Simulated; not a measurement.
Single-point calculation of CHBNSi

System: CHBNSi, multiplicity 2.
Method: UKS PBE0-D4/def2-TZVPP.

The geometry comes from this level: PBE0-D4/def2-TZVP.

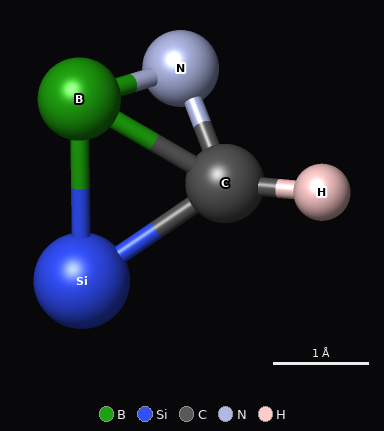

*The structure (ball-and-stick view, seen on its broad side).*

### Input file
```yaml
crystal:
  periodic: [false, false, false]
  atoms:
    - {symbol: B, position_ang: [-1.171865, -0.527648, 0.117792]}
    - {symbol: Si, position_ang: [-0.753296, 1.398490, -0.213897]}
    - {symbol: C, position_ang: [0.510127, 0.063980, -0.146215]}
    - {symbol: N, position_ang: [-0.031198, -0.709300, 0.863056]}
    - {symbol: H, position_ang: [1.446221, -0.225511, -0.620737]}
basis:
  gaussian: {orbitals: def2-TZVPP}
magnetization: {spin_polarized: true, initial_magnetization: 1}
hamiltonian: {xc: pbe0, dispersion: d4}
output: {orbitals: {seedname: orbitals}}
```

Run as:
```bash
dft run in.yaml --threads 2 --pin off --events-out ev --progress --plain --max-ram 4352MiB
```

### Output
```
Functional definition: PBE0
  name "PBE0"
  cite "Adamo & Barone, J. Chem. Phys. 110, 6158 (1999) doi:10.1063/1.478522"
  cite "Perdew, Burke & Ernzerhof, Phys. Rev. Lett. 77, 3865 (1996) doi:10.1103/PhysRevLett.77.3865"
  parent pbe
  parameter a = 0.25
  parameter kappa = 0.804
  parameter beta = 0.06672455060314922
  exchange = (1 - a)*pbe_x(kappa = kappa, mu = beta*pi^2/3) + a*exact_x
  correlation = pbe_c(beta = beta)
854 factors; their error is unknown
mean field evaluation 1: about -11073.5862 eV, gradient 5.1e1 eV
mean field evaluation 2: about -10965.2553 eV, gradient 1.3e2 eV
mean field evaluation 4: about -11084.9729 eV, gradient 2.0e1 eV
mean field evaluation 8: about -11086.8361 eV, gradient 2.2e-1 eV
mean field evaluation 16: about -11086.8556 eV, gradient 2.8e-3 eV
mean field evaluation 32: about -11085.5958 eV, gradient 4.9e0 eV
mean field -11086.85560226 eV, -407.4344284425 hartree, gradient 1.4e-5 eV, S^2 0.776066; 2 other end points of the search recorded, 0 dependent functions left out
reference -11086.85562761 eV, -407.4344293740 hartree; 17, 16 occupied and 132, 133 virtual orbitals, 854 factors
Total energy: -11086.95393536 eV, -407.4380421173 hartree
```

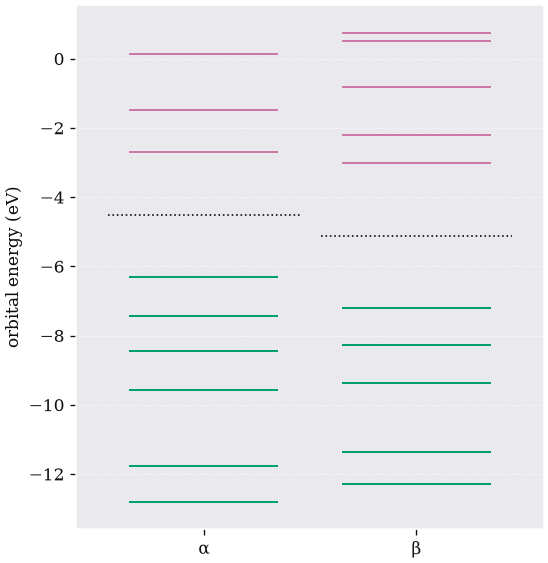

*Orbital energies near the frontier for α and β spins; the dotted line parts filled from empty levels, and levels within 0.02 eV of each other stand side by side.*

α: highest filled −6.32 eV, lowest empty −2.69 eV, 3.63 eV apart; β: highest filled −7.19 eV, lowest empty −3.03 eV, 4.16 eV apart.

### Key numbers

| quantity | value |
| --- | --- |
| outcome | converged |
| total energy | −11086.9539 eV |
| mean-field energy | −11086.8556 eV |
| dispersion energy | −0.0983 eV |
| ⟨S²⟩ | 0.776 |
| SCF solution under orbital rotations | stable |
| HOMO (either spin) | −6.32 eV |
| LUMO (either spin) | −3.03 eV |
| hardware | 2 threads of Arm Neoverse V1, 23 GiB of memory available, shared host |
| wall time | 4.6 s (CPU time 8.8 s) |
| peak memory | 0.32 GiB |
